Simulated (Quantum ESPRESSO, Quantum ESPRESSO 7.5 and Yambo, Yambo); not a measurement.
# InSe (GaSe-type monolayer): G0W0 with Yambo, start to end

Aim: the G0W0 gap of InSe (GaSe-type monolayer) on PBE, step by step.

Calculated with Quantum ESPRESSO 7.5 and Yambo 5.3.0; PBE and many-body steps on it, plane waves.

**The experiments to reproduce.**

- Gap 2.84 ± 0.05 eV: optical, A exciton (c-v at Gamma) from PL; photoluminescence; 300 K; monolayer (exfoliated monolayer) (“Indirect to direct gap crossover in two-dimensional InSe revealed by ARPES”, 2019, arxiv:1901.06943).

## Step 1: The structure

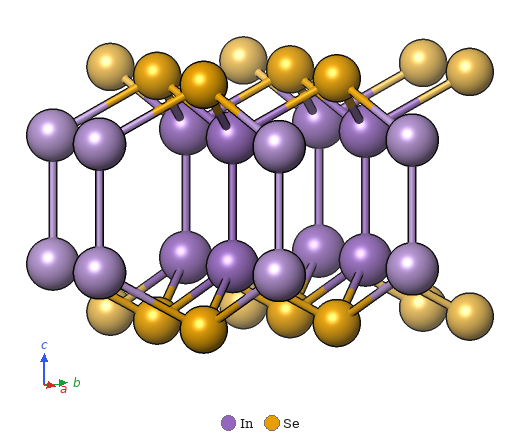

The cell as given, from the side, with the c axis up (indium purple, selenium orange). 2×2×1 cells are drawn. Some periodic images of atoms are drawn too.

The cell holds 4 atoms: 2 In and 2 Se. Cell: a = 4.088 Å, b = 4.088 Å, c = 19.000 Å, α = 90.0°, β = 90.0°, γ = 120.0°. Vacuum lies along c.

Coordinates:

```cif
data_structure
_symmetry_space_group_name_H-M 'P 1'
_symmetry_Int_Tables_number 1
_cell_length_a 4.0881
_cell_length_b 4.0881
_cell_length_c 19.0000
_cell_angle_alpha 90.000
_cell_angle_beta 90.000
_cell_angle_gamma 120.000
_cell_volume 275.00
loop_
_atom_site_label
_atom_site_type_symbol
_atom_site_fract_x
_atom_site_fract_y
_atom_site_fract_z
_atom_site_occupancy
In1 In 0.33333 0.66667 0.57435 1
In2 In 0.33333 0.66667 0.42565 1
Se3 Se 0.66667 0.33333 0.64136 1
Se4 Se 0.66667 0.33333 0.35864 1
```

The structure was relaxed with PBE. The runs that relaxed it are not among those shown.

## Step 2: Ground state

This step: Quantum ESPRESSO 7.5; DFT, PBE, plane waves, norm-conserving pseudopotentials.

The ground-state density comes first.

pw.in

```
&control
  calculation = 'scf'
  prefix = 'x'
  outdir = 'o'
  pseudo_dir = 'pseudo'
/
&system
  ibrav = 0
  nat = 4
  ntyp = 2
  ecutwfc = 104.0
  nbnd = 51
  force_symmorphic = .true.
/
&electrons
  conv_thr = 1e-10
  electron_maxstep = 80
  mixing_beta = 0.5
/
ATOMIC_SPECIES
  In 114.82 In.upf
  Se 78.971 Se.upf
CELL_PARAMETERS angstrom
  4.0881430588 -0.0000000002 0.0000000000
  -2.0440715292 3.5404357433 0.0000000000
  0.0000000000 0.0000000000 19.0000000000
ATOMIC_POSITIONS crystal
  In 0.3333333333 0.6666666667 0.5743530477
  In 0.3333333333 0.6666666667 0.4256469523
  Se 0.6666666667 0.3333333333 0.6413632745
  Se 0.6666666667 0.3333333333 0.3586367255
K_POINTS automatic
  9 9 1 0 0 0
```

The run is started by

```sh
> OMP_NUM_THREADS=1 mpirun -n 8 pw.x -nk 8 -in pw.in > pw.out
```

Log:

```text
Program PWSCF v.7.5 starts

     This program is part of the open-source Quantum ESPRESSO suite
     for quantum simulation of materials; please cite
         "P. Giannozzi et al., J. Phys.:Condens. Matter 21 395502 (2009);
         "P. Giannozzi et al., J. Phys.:Condens. Matter 29 465901 (2017);
         "P. Giannozzi et al., J. Chem. Phys. 152 154105 (2020);
     in publications or presentations arising from this work. More details at
     Message from routine setup:
     using ibrav=0 with symmetry is DISCOURAGED, use correct ibrav instead

     G-vector sticks info

     bravais-lattice index     =            0
     lattice parameter (alat)  =       7.7255  a.u.
     unit-cell volume          =    1855.8078 (a.u.)^3
     number of atoms/cell      =            4
     number of atomic types    =            2
     number of electrons       =        90.00
     number of Kohn-Sham states=           51
     kinetic-energy cutoff     =     104.0000  Ry
     charge density cutoff     =     416.0000  Ry
     scf convergence threshold =      1.0E-10
     mixing beta               =       0.5000
     number of iterations used =            8  plain     mixing
     Exchange-correlation= PBE
                           (   1   4   3   4   0   0   0)

     celldm(1)=   7.725471  celldm(2)=   0.000000  celldm(3)=   0.000000
     celldm(4)=   0.000000  celldm(5)=   0.000000  celldm(6)=   0.000000

     crystal axes: (cart. coord. in units of alat)
               a(1) = (   1.000000  -0.000000   0.000000 )
               a(2) = (  -0.500000   0.866025   0.000000 )
               a(3) = (   0.000000   0.000000   4.647587 )

     reciprocal axes: (cart. coord. in units 2 pi/alat)
               b(1) = (  1.000000  0.577350 -0.000000 )
               b(2) = (  0.000000  1.154701 -0.000000 )
               b(3) = ( -0.000000 -0.000000  0.215165 )
     Pseudo is Norm-conserving + core correction, Zval = 21.0
     Generated using ONCVPSP code by D. R. Hamann
     Using radial grid of 1964 points,  6 beta functions with:
     Pseudo is Norm-conserving + core correction, Zval = 24.0
     Generated using ONCVPSP code by D. R. Hamann
     Using radial grid of 1214 points,  6 beta functions with:
     In               21.00   114.82000     In( 1.00)
     Se               24.00    78.97100     Se( 1.00)

     12 Sym. Ops. (no inversion) found

   Cartesian axes

     site n.     atom                  positions (alat units)
         1        In     tau(   1) = (  -0.0000000   0.5773503   2.6693557  )
         2        In     tau(   2) = (  -0.0000000   0.5773503   1.9782312  )
         3        Se     tau(   3) = (   0.5000000   0.2886751   2.9807915  )
         4        Se     tau(   4) = (   0.5000000   0.2886751   1.6667953  )

     number of k points=    12
                       cart. coord. in units 2pi/alat
        k(    1) = (   0.0000000   0.0000000   0.0000000), wk =   0.0246914
        k(    2) = (   0.0000000   0.1283001   0.0000000), wk =   0.1481481
        k(    3) = (   0.0000000   0.2566001   0.0000000), wk =   0.1481481
        k(    4) = (   0.0000000   0.3849002   0.0000000), wk =   0.1481481
        k(    5) = (   0.0000000   0.5132002   0.0000000), wk =   0.1481481
        k(    6) = (   0.1111111   0.1924501   0.0000000), wk =   0.1481481
        k(    7) = (   0.1111111   0.3207501   0.0000000), wk =   0.2962963
        k(    8) = (   0.1111111   0.4490502   0.0000000), wk =   0.2962963
        k(    9) = (   0.1111111   0.5773503   0.0000000), wk =   0.1481481
        k(   10) = (   0.2222222   0.3849002   0.0000000), wk =   0.1481481
        k(   11) = (   0.2222222   0.5132002   0.0000000), wk =   0.2962963
        k(   12) = (   0.3333333   0.5773503   0.0000000), wk =   0.0493827

     Dense  grid:   265847 G-vectors     FFT dimensions: (  54,  54, 240)

     Initial potential from superposition of free atoms

     starting charge      89.9921, renormalised to      90.0000
     Starting wfcs are   52 randomized atomic wfcs

     per-process dynamical memory:   233.4 Mb

     Self-consistent Calculation

     iteration #  1     ecut=   104.00 Ry     beta= 0.50

     Threshold (ethr) on eigenvalues was too large:
     Diagonalizing with lowered threshold

     total energy              =   -2150.93649451 Ry
     estimated scf accuracy    <       0.14787871 Ry

     iteration #  2     ecut=   104.00 Ry     beta= 0.50

     total energy              =   -2150.94911324 Ry
     estimated scf accuracy    <       0.15463324 Ry

     iteration #  3     ecut=   104.00 Ry     beta= 0.50

     total energy              =   -2150.98030842 Ry
     estimated scf accuracy    <       0.01341324 Ry

     iteration #  4     ecut=   104.00 Ry     beta= 0.50

     total energy              =   -2150.98188416 Ry
     estimated scf accuracy    <       0.00077389 Ry

     iteration #  5     ecut=   104.00 Ry     beta= 0.50

     total energy              =   -2150.98194049 Ry
     estimated scf accuracy    <       0.00005490 Ry

     iteration #  6     ecut=   104.00 Ry     beta= 0.50

     total energy              =   -2150.98194999 Ry
     estimated scf accuracy    <       0.00000209 Ry

     iteration #  7     ecut=   104.00 Ry     beta= 0.50

     total energy              =   -2150.98195034 Ry
     estimated scf accuracy    <       0.00000022 Ry

     iteration #  8     ecut=   104.00 Ry     beta= 0.50

     total energy              =   -2150.98195041 Ry
     estimated scf accuracy    <       0.00000003 Ry

     iteration #  9     ecut=   104.00 Ry     beta= 0.50

     total energy              =   -2150.98195041 Ry
     estimated scf accuracy    <          5.9E-10 Ry

     iteration # 10     ecut=   104.00 Ry     beta= 0.50

     total energy              =   -2150.98195041 Ry
     estimated scf accuracy    <          1.6E-10 Ry

     iteration # 11     ecut=   104.00 Ry     beta= 0.50

     End of self-consistent calculation

          k = 0.0000 0.0000 0.0000 ( 33321 PWs)   bands (ev):

  -206.9682-206.9682-146.4599-146.4599-146.4599-146.4599-146.4154-146.4154
  -114.6454-114.6441 -73.1301 -73.1301 -73.1285 -73.1285 -73.1046 -73.0846
   -46.6416 -46.6416 -46.6416 -46.6416 -46.5982 -46.5982 -46.5982 -46.5982
   -46.5832 -46.5832 -13.9581 -13.7851 -13.7851 -13.7085 -13.7085 -13.7018
   -13.7018 -13.5410 -13.5410 -13.5069 -12.3680 -12.2495  -5.1580  -2.9112
    -0.4973  -0.4973  -0.4250  -0.4250   0.0337   1.4910   2.7064   4.9689
     4.9689   5.1706   5.5592

          k = 0.0000 0.1283 0.0000 ( 33301 PWs)   bands (ev):

  -206.9682-206.9682-146.4599-146.4599-146.4599-146.4599-146.4154-146.4154
  -114.6454-114.6441 -73.1301 -73.1301 -73.1286 -73.1285 -73.1046 -73.0846
   -46.6416 -46.6416 -46.6416 -46.6416 -46.5983 -46.5983 -46.5982 -46.5982
   -46.5832 -46.5832 -13.9575 -13.8186 -13.7837 -13.7472 -13.7046 -13.7011
   -13.6964 -13.5634 -13.5419 -13.4744 -12.2579 -12.1451  -5.1076  -2.9722
    -1.1195  -0.9972  -0.6378  -0.5494   0.0975   2.0506   3.2708   4.3874
     5.0875   5.3350   5.5108

          k = 0.0000 0.2566 0.0000 ( 33270 PWs)   bands (ev):

  -206.9682-206.9682-146.4599-146.4599-146.4599-146.4599-146.4154-146.4154
  -114.6454-114.6441 -73.1301 -73.1301 -73.1286 -73.1286 -73.1046 -73.0846
   -46.6416 -46.6416 -46.6415 -46.6415 -46.5983 -46.5983 -46.5982 -46.5982
   -46.5831 -46.5831 -13.9665 -13.8797 -13.8295 -13.7819 -13.7115 -13.6823
   -13.6807 -13.5807 -13.5441 -13.4364 -11.9767 -11.8775  -5.0329  -3.3576
    -2.0365  -1.5669  -0.9571  -0.8354   0.0525   2.6078   3.0993   4.6212
     4.9705   5.2614   5.7235

          k = 0.0000 0.3849 0.0000 ( 33214 PWs)   bands (ev):

     [... further k-points ...]

     highest occupied, lowest unoccupied level (ev):     0.0975    1.4910

!    total energy              =   -2150.98195041 Ry
     estimated scf accuracy    <          4.6E-11 Ry

     The total energy is the sum of the following terms:
     one-electron contribution =   -6037.24062390 Ry
     hartree contribution      =    2941.32509888 Ry
     xc contribution           =    -227.59278982 Ry
     ewald contribution        =    1172.52636443 Ry

     convergence has been achieved in  11 iterations

     XML data file, charge density, pseudopotentials, collected wavefunctions

=------------------------------------------------------------------------------=
   JOB DONE.
=------------------------------------------------------------------------------=
```

The job ended after 99 s (8 MPI ranks of Arm Neoverse V2, shared host; peak memory 2.9 GiB).

This step gave:

```
total energy               : -29265.6003 eV
gap                        : 1.393 eV
k of the valence top       : 0, 0.1111, 0
k of the conduction bottom : 0, 0, 0
least direct gap           : 1.457 eV
```

The gap is indirect, with the least direct gap 0.06 eV higher.

## Step 3: Bands along the symmetry lines

The cheap functional maps the bands first; the places of the edges decide which points the dearer methods must see.

pw.in

```
&control
  calculation = 'bands'
  prefix = 'x'
  outdir = 'o'
  pseudo_dir = 'pseudo'
/
&system
  ibrav = 0
  nat = 4
  ntyp = 2
  ecutwfc = 104.0
  nbnd = 51
  force_symmorphic = .true.
/
&electrons
  conv_thr = 1e-9
  electron_maxstep = 80
  diago_full_acc = .true.
  diago_thr_init = 5e-6
/
ATOMIC_SPECIES
  In 114.82 In.upf
  Se 78.971 Se.upf
CELL_PARAMETERS angstrom
  4.0881430588 -0.0000000002 0.0000000000
  -2.0440715292 3.5404357433 0.0000000000
  0.0000000000 0.0000000000 19.0000000000
ATOMIC_POSITIONS crystal
  In 0.3333333333 0.6666666667 0.5743530477
  In 0.3333333333 0.6666666667 0.4256469523
  Se 0.6666666667 0.3333333333 0.6413632745
  Se 0.6666666667 0.3333333333 0.3586367255
K_POINTS crystal
  25
  0.00000000 0.00000000 0.00000000 1
  0.06250000 0.00000000 0.00000000 1
  0.12500000 0.00000000 0.00000000 1
  0.18750000 0.00000000 0.00000000 1
  0.25000000 0.00000000 0.00000000 1
  0.31250000 0.00000000 0.00000000 1
  0.37500000 0.00000000 0.00000000 1
  0.43750000 0.00000000 0.00000000 1
  0.50000000 0.00000000 0.00000000 1
  0.47916667 0.04166667 0.00000000 1
  0.45833333 0.08333333 0.00000000 1
  0.43750000 0.12500000 0.00000000 1
  0.41666666 0.16666666 0.00000000 1
  0.39583333 0.20833333 0.00000000 1
  0.37500000 0.25000000 0.00000000 1
  0.35416666 0.29166666 0.00000000 1
  0.33333333 0.33333333 0.00000000 1
  0.29166666 0.29166666 0.00000000 1
  0.25000000 0.25000000 0.00000000 1
  0.20833333 0.20833333 0.00000000 1
  0.16666666 0.16666666 0.00000000 1
  0.12500000 0.12500000 0.00000000 1
  0.08333333 0.08333333 0.00000000 1
  0.04166667 0.04166667 0.00000000 1
  0.00000000 0.00000000 0.00000000 1
```

Log:

```text
[banner, memory and clock lines left out]
Program PWSCF v.7.5 starts

     Atomic positions and unit cell read from directory:
     o/x.save/

     Message from routine setup:
     using ibrav=0 with symmetry is DISCOURAGED, use correct ibrav instead

     G-vector sticks info

     bravais-lattice index     =            0
     lattice parameter (alat)  =       7.7255  a.u.
     unit-cell volume          =    1855.8078 (a.u.)^3
     number of atoms/cell      =            4
     number of atomic types    =            2
     number of electrons       =        90.00
     number of Kohn-Sham states=           51
     kinetic-energy cutoff     =     104.0000  Ry
     charge density cutoff     =     416.0000  Ry
     Exchange-correlation= PBE
                           (   1   4   3   4   0   0   0)

     celldm(1)=   7.725471  celldm(2)=   0.000000  celldm(3)=   0.000000
     celldm(4)=   0.000000  celldm(5)=   0.000000  celldm(6)=   0.000000

     crystal axes: (cart. coord. in units of alat)
               a(1) = (   1.000000  -0.000000   0.000000 )
               a(2) = (  -0.500000   0.866025   0.000000 )
               a(3) = (   0.000000   0.000000   4.647587 )

     reciprocal axes: (cart. coord. in units 2 pi/alat)
               b(1) = (  1.000000  0.577350 -0.000000 )
               b(2) = (  0.000000  1.154701 -0.000000 )
               b(3) = ( -0.000000 -0.000000  0.215165 )
     Pseudo is Norm-conserving + core correction, Zval = 21.0
     Generated using ONCVPSP code by D. R. Hamann
     Using radial grid of 1964 points,  6 beta functions with:
     Pseudo is Norm-conserving + core correction, Zval = 24.0
     Generated using ONCVPSP code by D. R. Hamann
     Using radial grid of 1214 points,  6 beta functions with:
     In               21.00   114.82000     In( 1.00)
     Se               24.00    78.97100     Se( 1.00)

     12 Sym. Ops. (no inversion) found

   Cartesian axes

     site n.     atom                  positions (alat units)
         1        In     tau(   1) = (  -0.0000000   0.5773503   2.6693557  )
         2        In     tau(   2) = (  -0.0000000   0.5773503   1.9782312  )
         3        Se     tau(   3) = (   0.5000000   0.2886751   2.9807915  )
         4        Se     tau(   4) = (   0.5000000   0.2886751   1.6667953  )

     number of k points=    25
                       cart. coord. in units 2pi/alat
        k(    1) = (   0.0000000   0.0000000   0.0000000), wk =   0.0800000
        k(    2) = (   0.0625000   0.0360844   0.0000000), wk =   0.0800000
        k(    3) = (   0.1250000   0.0721688   0.0000000), wk =   0.0800000
[...]
[... 13 further rows ...]
        k(   24) = (   0.0416667   0.0721688   0.0000000), wk =   0.0800000
        k(   25) = (   0.0000000   0.0000000   0.0000000), wk =   0.0800000

     Dense  grid:   265847 G-vectors     FFT dimensions: (  54,  54, 240)

     The potential is recalculated from file :
     o/x.save/charge-density

     Starting wfcs are   52 randomized atomic wfcs

     Band Structure Calculation

     End of band structure calculation

          k = 0.0000 0.0000 0.0000 ( 33321 PWs)   bands (ev):

  -206.9681-206.9681-146.4599-146.4599-146.4599-146.4599-146.4154-146.4154
  -114.6453-114.6441 -73.1300 -73.1300 -73.1285 -73.1285 -73.1046 -73.0845
   -46.6416 -46.6416 -46.6416 -46.6416 -46.5982 -46.5982 -46.5982 -46.5982
   -46.5832 -46.5832 -13.9580 -13.7851 -13.7851 -13.7084 -13.7084 -13.7017
   -13.7017 -13.5410 -13.5410 -13.5068 -12.3680 -12.2495  -5.1579  -2.9112
[...]
4.9689   5.1706   5.5592

          k = 0.0625 0.0361 0.0000 ( 33331 PWs)   bands (ev):

  -206.9681-206.9681-146.4599-146.4599-146.4599-146.4599-146.4154-146.4154
  -114.6453-114.6441 -73.1300 -73.1300 -73.1285 -73.1285 -73.1046 -73.0845
[...]
5.0109   5.2358   5.5719

          k = 0.1250 0.0722 0.0000 ( 33305 PWs)   bands (ev):

  -206.9681-206.9681-146.4599-146.4599-146.4599-146.4599-146.4154-146.4154
  -114.6453-114.6441 -73.1300 -73.1300 -73.1285 -73.1285 -73.1046 -73.0845
[...]
5.1127   5.3710   5.4586

[...]
k = 0.0417 0.0722 0.0000 ( 33321 PWs)   bands (ev):

  -206.9681-206.9681-146.4599-146.4599-146.4599-146.4599-146.4154-146.4154
  -114.6453-114.6441 -73.1300 -73.1300 -73.1285 -73.1285 -73.1046 -73.0845
[...]
5.0234   5.2530   5.5719

          k = 0.0000 0.0000 0.0000 ( 33321 PWs)   bands (ev):

  -206.9681-206.9681-146.4599-146.4599-146.4599-146.4599-146.4154-146.4154
  -114.6453-114.6441 -73.1300 -73.1300 -73.1285 -73.1285 -73.1046 -73.0845
[...]
-13.7017 -13.5410 -13.5410 -13.5068 -12.3680 -12.2495  -5.1579  -2.9112
    -0.4973  -0.4973  -0.4250  -0.4250   0.0337   1.4910   2.7064   4.9689
     4.9689   5.1706   5.5592

     XML data file, pseudopotentials, collected wavefunctions
```

It took 41 s on 8 MPI ranks; peak memory 2.5 GiB.

This step gave:

* gap: 1.386 eV
* k of the valence top: 0.0833, 0.0833, 0
* k of the conduction bottom: 0, 0, 0
* least direct gap: 1.457 eV

The gap is 1.386 eV, −0.008 eV from the run before at this level.

The electronic bands at the labelled points (eV, zero at the top of the highest filled band):

```
point  band 42  band 43  band 44  band 45  band 46  band 47  band 48  band 49
    Γ    -0.60    -0.53    -0.53    -0.07     1.39     2.60     4.86     4.86
    M    -1.59    -1.54    -1.42    -0.92     2.16     2.26     4.16     4.45
    K    -2.74    -1.73    -1.28    -1.08     2.59     2.94     4.01     5.05
    Γ    -0.60    -0.53    -0.53    -0.07     1.39     2.60     4.86     4.86
```

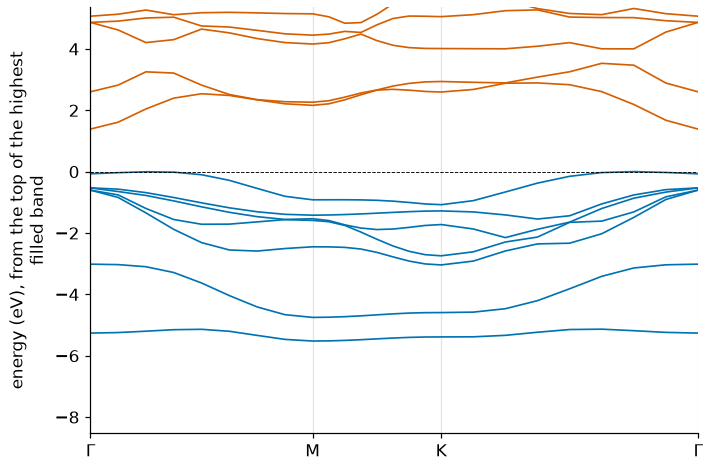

Electronic bands along the path; lines of filled and empty bands in two colours.

(Continued in part 2 of 3.)

[Paths, hosts, dates, memory and timing lines, banners, echoed tables and standing remarks are left out of the program output.]

[Logs are printed without paths, hosts, clocks, repeated set-up lines and the standing remarks that a program may print on its own settings, such as how far it seeks lower states.]

[Runs of the session that timed out or met a known fault of the program may be left out.]

[Hosts, paths, dates, database ids (printed as entryN), source tags and the programs' standing remarks are cut or masked in the printed files.]
